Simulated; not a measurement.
# CH₂Si (triplet): wB97M-V, B2PLYP over a scan of the distance Si1–H3, cc-pVDZ

How well do these functionals follow the top wave-function level for CH₂Si (triplet) over a scan of the distance Si1–H3?

Program: an electronic-structure code, Gaussian basis. Level of theory: cc-pVDZ, all electrons in the functionals, frozen cores in the correlation of double hybrids and RPA. These are calculated values, not measurements.

Plan: wB97M-V, B2PLYP, at 1.183 Å; 1.335 Å; 1.492 Å; 1.641 Å; 1.800 Å; 2.032 Å; 2.393 Å; 2.746 Å; 3.262 Å; 4.130 Å; 5.041 Å.

14 further runs of the same task are left out: 3 for a mislabelled method, 10 that didn't finish, 1 set aside as unsound or not needed.

## (1) What is computed

The geometry derives from a PBE0/def2-TZVP stationary point (not a proven minimum). One bond is set to the value named and the two fragments are kept rigid.

4 atoms, charge 0, spin multiplicity 3.

Atoms are counted from 1 here; the program's logs count them from 0.

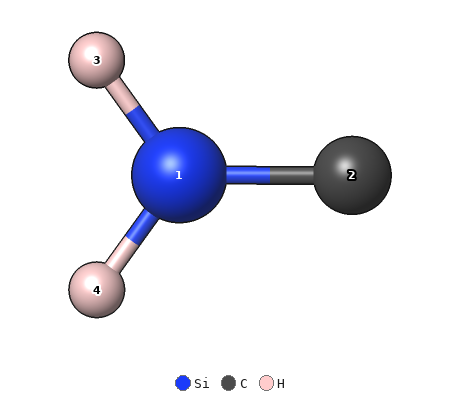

The structure; silicon blue, carbon dark grey, hydrogen pink; atoms are numbered from 1 in the order of the file.

No dispersion term is added; wB97M-V holds VV10 nonlocal correlation.

The geometry shown and the zero of energy belong to the point 1.492 Å. The yardstick, RCCSDT(Q), and other wave-function levels (R restricted, U unrestricted, valence and pair active spaces) come from earlier runs.

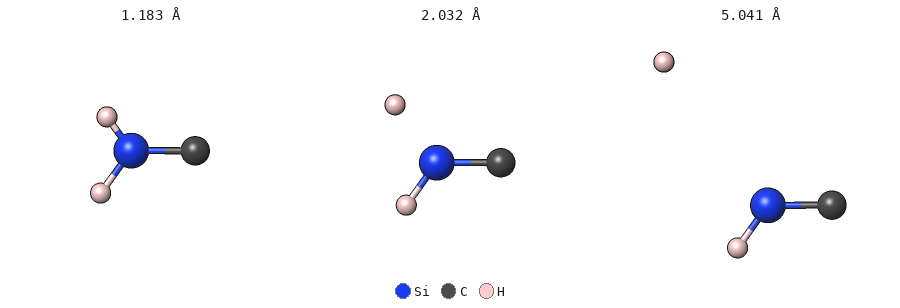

Three points of the scan; sticks are drawn by distance.

## (2) wB97M-V, 1.183 Å

The input, in.yaml:

```yaml
crystal:
  periodic: [false, false, false]
  atoms:
    - {symbol: Si, position_ang: [0.000000, 0.006015, 0.481822]}
    - {symbol: C, position_ang: [0.000000, 0.006015, -1.338434]}
    - {symbol: H, position_ang: [0.000000, 0.967193, 1.171479]}
    - {symbol: H, position_ang: [0.000000, -1.206474, 1.351798]}
basis:
  gaussian: {orbitals: cc-pVDZ}
magnetization: {spin_polarized: true, initial_magnetization: 2}
hamiltonian: {xc: {name: wB97M-V}}
output: {forces: true, orbitals: {seedname: orbitals}}
```

Run with:

```bash
$ dft run in.yaml --threads 1 --pin off --events-out ev --progress --plain --max-ram 2393MiB
```

The program printed (excerpt; [...] marks lines left out):

```text
Functional definition: wB97M-V
  name "wB97M-V"
  cite "Mardirossian & Head-Gordon, J. Chem. Phys. 144, 214110 (2016) doi:10.1063/1.4952647"
  cite "Becke, J. Chem. Phys. 107, 8554 (1997) doi:10.1063/1.475007"
  cite "Vydrov & Van Voorhis, J. Chem. Phys. 133, 244103 (2010) doi:10.1063/1.3521275"
  # Of w^i u^j: cxij and so on, Table III.
[...]
  gx(w, u) = 1 - cx + cx01*u + cx10*w
  gss(w, u) = css00 + css04*u^4 + css10*w + css20*w^2 + css43*w^4*u^3
  gos(w, u) = cos00 + cos10*w + (cos20 + cos21*u)*w^2 + (cos60 + cos61*u)*w^6
[...]
      + integral(e_c_pw_mod_opposite_spin*gos(b97_w_opposite, b97_u_opposite)) + vv10(b, c)
402 factors; integrals over basis functions are off by at most 1.3e-3 eV
142 factors; integrals over basis functions are off by at most 8.9e-6 eV
[...]
mean field -8938.09697877 eV, -328.4690055100 hartree, gradient 1.9e-5 eV, S^2 2.002448; 1 other end points of the search recorded, 0 dependent functions left out
[...]
reference -8938.09700987 eV, -328.4690066531 hartree; 12, 10 occupied and 30, 32 virtual orbitals, 402 factors
Total energy: -8938.09700987 eV, -328.4690066531 hartree
Atom 0 at     0.000000     0.006015     0.481822 Å, force     0.000000    -8.878618    -6.114239 eV/Å
Atom 1 at     0.000000     0.006015    -1.338434 Å, force    -0.000000    -0.007303    -0.272659 eV/Å
Atom 2 at     0.000000     0.967193     1.171479 Å, force    -0.000000     9.030237     6.376114 eV/Å
Atom 3 at     0.000000    -1.206474     1.351798 Å, force     0.000000    -0.144316     0.010783 eV/Å
Dipole moment:     0.000000     0.057793     0.717752 e Å
```

Wall time 14 s (1 thread of Arm Neoverse N1, shared host).

From the report: ⟨S²⟩ of the determinant 2.002 (pure triplet: 2.00).

## (3) wB97M-V, 1.335 Å

The input, in.yaml:

```yaml
crystal:
  periodic: [false, false, false]
  atoms:
    - {symbol: Si, position_ang: [0.000000, 0.003059, 0.479701]}
    - {symbol: C, position_ang: [0.000000, 0.003059, -1.340555]}
    - {symbol: H, position_ang: [0.000000, 1.087735, 1.257970]}
    - {symbol: H, position_ang: [0.000000, -1.209430, 1.349677]}
basis:
  gaussian: {orbitals: cc-pVDZ}
magnetization: {spin_polarized: true, initial_magnetization: 2}
hamiltonian: {xc: {name: wB97M-V}}
output: {forces: true, orbitals: {seedname: orbitals}}
```

Launched as before.

The program printed:

```text
Functional definition: wB97M-V
  name "wB97M-V"
  cite "Mardirossian & Head-Gordon, J. Chem. Phys. 144, 214110 (2016) doi:10.1063/1.4952647"
  cite "Becke, J. Chem. Phys. 107, 8554 (1997) doi:10.1063/1.475007"
  cite "Vydrov & Van Voorhis, J. Chem. Phys. 133, 244103 (2010) doi:10.1063/1.3521275"
  # Of w^i u^j: cxij and so on, Table III.
  parameter omega = 0.3/bohr
  parameter cx = 0.15
  parameter cx01 = 1.007
  parameter cx10 = 0.259
  parameter css00 = 0.443
  parameter css04 = -1.437
  parameter css10 = -4.535
  parameter css20 = -3.390
  parameter css43 = 4.278
  parameter cos00 = 1.000
  parameter cos10 = 1.358
  parameter cos20 = 2.924
  parameter cos21 = -8.812
  parameter cos60 = -1.390
  parameter cos61 = 9.142
  parameter b = 6.0
  parameter c = 0.01
  gx(w, u) = 1 - cx + cx01*u + cx10*w
  gss(w, u) = css00 + css04*u^4 + css10*w + css20*w^2 + css43*w^4*u^3
  gos(w, u) = cos00 + cos10*w + (cos20 + cos21*u)*w^2 + (cos60 + cos61*u)*w^6
  exchange = spin_sum(e_x_unif_sr(omega)*gx(b97_w, b97_u_x)) + cx*exact_x_sr(omega) + exact_x_lr(omega)
  correlation = spin_sum(e_c_pw_mod_same_spin*gss(b97_w, b97_u_same))
      + integral(e_c_pw_mod_opposite_spin*gos(b97_w_opposite, b97_u_opposite)) + vv10(b, c)
402 factors; integrals over basis functions are off by at most 1.3e-3 eV
142 factors; integrals over basis functions are off by at most 8.6e-6 eV
mean field evaluation 1: about -8937.9298 eV, gradient 1.3e1 eV
mean field evaluation 2: about -8938.2979 eV, gradient 1.1e1 eV
mean field evaluation 4: about -8939.1395 eV, gradient 3.2e-1 eV
mean field evaluation 8: about -8939.1850 eV, gradient 8.1e-2 eV
mean field evaluation 16: about -8939.1854 eV, gradient 3.2e-4 eV
mean field -8939.18535962 eV, -328.5090027685 hartree, gradient 2.1e-5 eV, S^2 2.002503; 1 other end points of the search recorded, 0 dependent functions left out
the calculation of the forces begins
reference -8939.18539086 eV, -328.5090039164 hartree; 12, 10 occupied and 30, 32 virtual orbitals, 402 factors
Total energy: -8939.18539086 eV, -328.5090039164 hartree
Atom 0 at     0.000000     0.003059     0.479701 Å, force     0.000000    -3.160162    -2.079215 eV/Å
Atom 1 at     0.000000     0.003059    -1.340555 Å, force     0.000000    -0.003252    -0.250387 eV/Å
Atom 2 at     0.000000     1.087735     1.257970 Å, force    -0.000000     3.265818     2.299847 eV/Å
Atom 3 at     0.000000    -1.209430     1.349677 Å, force     0.000000    -0.102404     0.029755 eV/Å
Dipole moment:    -0.000000     0.033698     0.702038 e Å
```

Wall time 13 s (1 thread of Arm Neoverse N1, shared host).

From the report: ⟨S²⟩ of the determinant 2.003 (pure triplet: 2.00).

## (4) wB97M-V, 1.492 Å

The input, in.yaml:

```yaml
crystal:
  periodic: [false, false, false]
  atoms:
    - {symbol: Si, position_ang: [0.000000, 0.000000, 0.477506]}
    - {symbol: C, position_ang: [0.000000, 0.000000, -1.342750]}
    - {symbol: H, position_ang: [0.000000, 1.212489, 1.347482]}
    - {symbol: H, position_ang: [0.000000, -1.212489, 1.347482]}
basis:
  gaussian: {orbitals: cc-pVDZ}
magnetization: {spin_polarized: true, initial_magnetization: 2}
hamiltonian: {xc: {name: wB97M-V}}
output: {orbitals: {seedname: orbitals}}
```

The command is unchanged.

The program printed (excerpt; [...] marks lines left out):

```text
Functional definition: wB97M-V
  name "wB97M-V"
  cite "Mardirossian & Head-Gordon, J. Chem. Phys. 144, 214110 (2016) doi:10.1063/1.4952647"
  cite "Becke, J. Chem. Phys. 107, 8554 (1997) doi:10.1063/1.475007"
  cite "Vydrov & Van Voorhis, J. Chem. Phys. 133, 244103 (2010) doi:10.1063/1.3521275"
  # Of w^i u^j: cxij and so on, Table III.
[...]
  gx(w, u) = 1 - cx + cx01*u + cx10*w
[...]
402 factors; integrals over basis functions are off by at most 1.3e-3 eV
142 factors; integrals over basis functions are off by at most 9.2e-6 eV
[...]
mean field -8939.47341887 eV, -328.5195887507 hartree, gradient 8.0e-6 eV, S^2 2.002579; 1 other end points of the search recorded, 0 dependent functions left out
reference -8939.47345033 eV, -328.5195899070 hartree; 12, 10 occupied and 30, 32 virtual orbitals, 402 factors
Total energy: -8939.47345033 eV, -328.5195899070 hartree
```

Run time: 11 s. Hardware: 1 thread of Arm Neoverse N1, shared host.

From the report: ⟨S²⟩ of the determinant 2.003 (pure triplet: 2.00).

## (5) wB97M-V, 1.641 Å

The input, in.yaml:

```yaml
crystal:
  periodic: [false, false, false]
  atoms:
    - {symbol: Si, position_ang: [0.000000, -0.002892, 0.475432]}
    - {symbol: C, position_ang: [0.000000, -0.002892, -1.344824]}
    - {symbol: H, position_ang: [0.000000, 1.330407, 1.432090]}
    - {symbol: H, position_ang: [0.000000, -1.215381, 1.345408]}
basis:
  gaussian: {orbitals: cc-pVDZ}
magnetization: {spin_polarized: true, initial_magnetization: 2}
hamiltonian: {xc: {name: wB97M-V}}
output: {orbitals: {seedname: orbitals}}
```

Same command.

The program printed (excerpt; [...] marks lines left out):

```text
Functional definition: wB97M-V
  name "wB97M-V"
  cite "Mardirossian & Head-Gordon, J. Chem. Phys. 144, 214110 (2016) doi:10.1063/1.4952647"
  cite "Becke, J. Chem. Phys. 107, 8554 (1997) doi:10.1063/1.475007"
  cite "Vydrov & Van Voorhis, J. Chem. Phys. 133, 244103 (2010) doi:10.1063/1.3521275"
  # Of w^i u^j: cxij and so on, Table III.
[...]
  gx(w, u) = 1 - cx + cx01*u + cx10*w
[...]
403 factors; integrals over basis functions are off by at most 1.3e-3 eV
142 factors; integrals over basis functions are off by at most 1.1e-5 eV
[...]
mean field -8939.32669616 eV, -328.5141967905 hartree, gradient 9.5e-6 eV, S^2 2.002680; 1 other end points of the search recorded, 0 dependent functions left out
reference -8939.32672785 eV, -328.5141979551 hartree; 12, 10 occupied and 30, 32 virtual orbitals, 403 factors
Total energy: -8939.32672785 eV, -328.5141979551 hartree
```

Run time: 12 s. Hardware: 1 thread of Arm Neoverse N1, shared host.

From the report: ⟨S²⟩ of the determinant 2.003 (pure triplet: 2.00).

From 1.492 Å: +0.147 eV.

## (6) wB97M-V, 1.800 Å

The input, in.yaml:

```yaml
crystal:
  periodic: [false, false, false]
  atoms:
    - {symbol: Si, position_ang: [0.000000, -0.005984, 0.473213]}
    - {symbol: C, position_ang: [0.000000, -0.005984, -1.347043]}
    - {symbol: H, position_ang: [0.000000, 1.456501, 1.522564]}
    - {symbol: H, position_ang: [0.000000, -1.218473, 1.343189]}
basis:
  gaussian: {orbitals: cc-pVDZ}
magnetization: {spin_polarized: true, initial_magnetization: 2}
hamiltonian: {xc: {name: wB97M-V}}
output: {orbitals: {seedname: orbitals}}
```

Launched as before.

The program printed (excerpt; [...] marks lines left out):

```text
Functional definition: wB97M-V
  name "wB97M-V"
  cite "Mardirossian & Head-Gordon, J. Chem. Phys. 144, 214110 (2016) doi:10.1063/1.4952647"
  cite "Becke, J. Chem. Phys. 107, 8554 (1997) doi:10.1063/1.475007"
  cite "Vydrov & Van Voorhis, J. Chem. Phys. 133, 244103 (2010) doi:10.1063/1.3521275"
  # Of w^i u^j: cxij and so on, Table III.
[...]
  gx(w, u) = 1 - cx + cx01*u + cx10*w
[...]
403 factors; integrals over basis functions are off by at most 1.3e-3 eV
142 factors; integrals over basis functions are off by at most 1.3e-5 eV
[...]
mean field -8938.94602331 eV, -328.5002073215 hartree, gradient 2.2e-5 eV, S^2 2.002868; 1 other end points of the search recorded, 0 dependent functions left out
reference -8938.94605521 eV, -328.5002084936 hartree; 12, 10 occupied and 30, 32 virtual orbitals, 403 factors
Total energy: -8938.94605521 eV, -328.5002084936 hartree
```

It took 11 s on 1 thread of Arm Neoverse N1, shared host.

From the report: ⟨S²⟩ of the determinant 2.003 (pure triplet: 2.00).

From 1.492 Å: +0.527 eV.

## (7) wB97M-V, 2.032 Å

The input, in.yaml:

```yaml
crystal:
  periodic: [false, false, false]
  atoms:
    - {symbol: Si, position_ang: [0.000000, -0.010495, 0.469976]}
    - {symbol: C, position_ang: [0.000000, -0.010495, -1.350280]}
    - {symbol: H, position_ang: [0.000000, 1.640488, 1.654577]}
    - {symbol: H, position_ang: [0.000000, -1.222984, 1.339952]}
basis:
  gaussian: {orbitals: cc-pVDZ}
magnetization: {spin_polarized: true, initial_magnetization: 2}
hamiltonian: {xc: {name: wB97M-V}}
output: {orbitals: {seedname: orbitals}}
```

Same command.

The program printed (excerpt; [...] marks lines left out):

```text
Functional definition: wB97M-V
  name "wB97M-V"
  cite "Mardirossian & Head-Gordon, J. Chem. Phys. 144, 214110 (2016) doi:10.1063/1.4952647"
  cite "Becke, J. Chem. Phys. 107, 8554 (1997) doi:10.1063/1.475007"
  cite "Vydrov & Van Voorhis, J. Chem. Phys. 133, 244103 (2010) doi:10.1063/1.3521275"
  # Of w^i u^j: cxij and so on, Table III.
[...]
  gx(w, u) = 1 - cx + cx01*u + cx10*w
[...]
403 factors; integrals over basis functions are off by at most 1.3e-3 eV
142 factors; integrals over basis functions are off by at most 1.4e-5 eV
[...]
mean field -8938.23639700 eV, -328.4741290354 hartree, gradient 1.2e-5 eV, S^2 2.004068; 1 other end points of the search recorded, 0 dependent functions left out
reference -8938.23642919 eV, -328.4741302186 hartree; 12, 10 occupied and 30, 32 virtual orbitals, 403 factors
Total energy: -8938.23642919 eV, -328.4741302186 hartree
```

It took 11 s on 1 thread of Arm Neoverse N1, shared host.

From the report: ⟨S²⟩ of the determinant 2.004 (pure triplet: 2.00).

From 1.492 Å: +1.237 eV.

## (8) wB97M-V, 2.393 Å

The input, in.yaml:

```yaml
crystal:
  periodic: [false, false, false]
  atoms:
    - {symbol: Si, position_ang: [0.000000, -0.017515, 0.464939]}
    - {symbol: C, position_ang: [0.000000, -0.017515, -1.355317]}
    - {symbol: H, position_ang: [0.000000, 1.926777, 1.859993]}
    - {symbol: H, position_ang: [0.000000, -1.230004, 1.334915]}
basis:
  gaussian: {orbitals: cc-pVDZ}
magnetization: {spin_polarized: true, initial_magnetization: 2}
hamiltonian: {xc: {name: wB97M-V}}
output: {orbitals: {seedname: orbitals}}
```

Same command.

The program printed (excerpt; [...] marks lines left out):

```text
Functional definition: wB97M-V
  name "wB97M-V"
  cite "Mardirossian & Head-Gordon, J. Chem. Phys. 144, 214110 (2016) doi:10.1063/1.4952647"
  cite "Becke, J. Chem. Phys. 107, 8554 (1997) doi:10.1063/1.475007"
  cite "Vydrov & Van Voorhis, J. Chem. Phys. 133, 244103 (2010) doi:10.1063/1.3521275"
  # Of w^i u^j: cxij and so on, Table III.
[...]
  gx(w, u) = 1 - cx + cx01*u + cx10*w
[...]
403 factors; integrals over basis functions are off by at most 1.4e-3 eV
142 factors; integrals over basis functions are off by at most 2.1e-5 eV
[...]
mean field -8937.16804933 eV, -328.4348679828 hartree, gradient 1.5e-5 eV, S^2 2.078610; 3 other end points of the search recorded, 0 dependent functions left out
reference -8937.16808239 eV, -328.4348691978 hartree; 12, 10 occupied and 30, 32 virtual orbitals, 403 factors
Total energy: -8937.16808239 eV, -328.4348691978 hartree
```

It took 16 s on 1 thread of Arm Neoverse N1, shared host.

From the report: ⟨S²⟩ of the determinant 2.079 (pure triplet: 2.00).

From 1.492 Å: +2.305 eV.

(Continued in part 2 of 3.)
